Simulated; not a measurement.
# Dielectric function of CdS

Hawleyite (CdS) in the cubic space group F4̄3m, with a = 5.833 Å. The program computed the response with PBEsol and spin–orbit coupling, for independent particles, on a mesh of 10 × 10 × 10 k-points with the bands interpolated in between, with Gaussian lines of 0.17 eV full width.

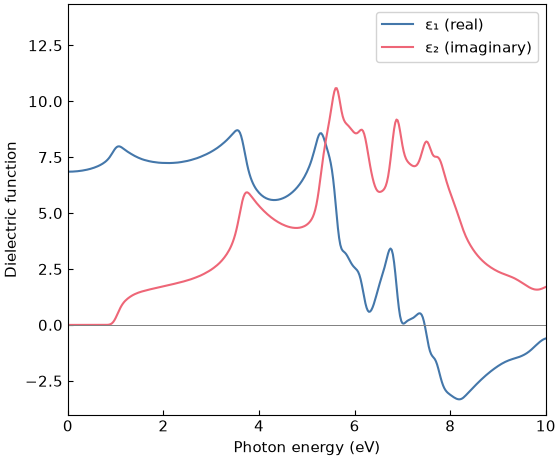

**What refractive index does the plot give for light well below the gap?** √6.85 = 2.62.

**At which photon energy is ε₂ largest?** At 5.6 eV.

The attraction between electron and hole is left out; it would move strength to lower energies. Local fields are left out too. PBEsol as a rule gives too small a gap, so direct absorption probably starts at a higher energy in the real crystal.

Run time: 21 s on 8 threads of Intel Xeon at 2.70GHz, shared host (SCF, optical response and bands, PBEsol, spin-orbit, CdS, 2 atoms, k-mesh 7×7×7, cutoff 420 eV, dense mesh 10×10×10).
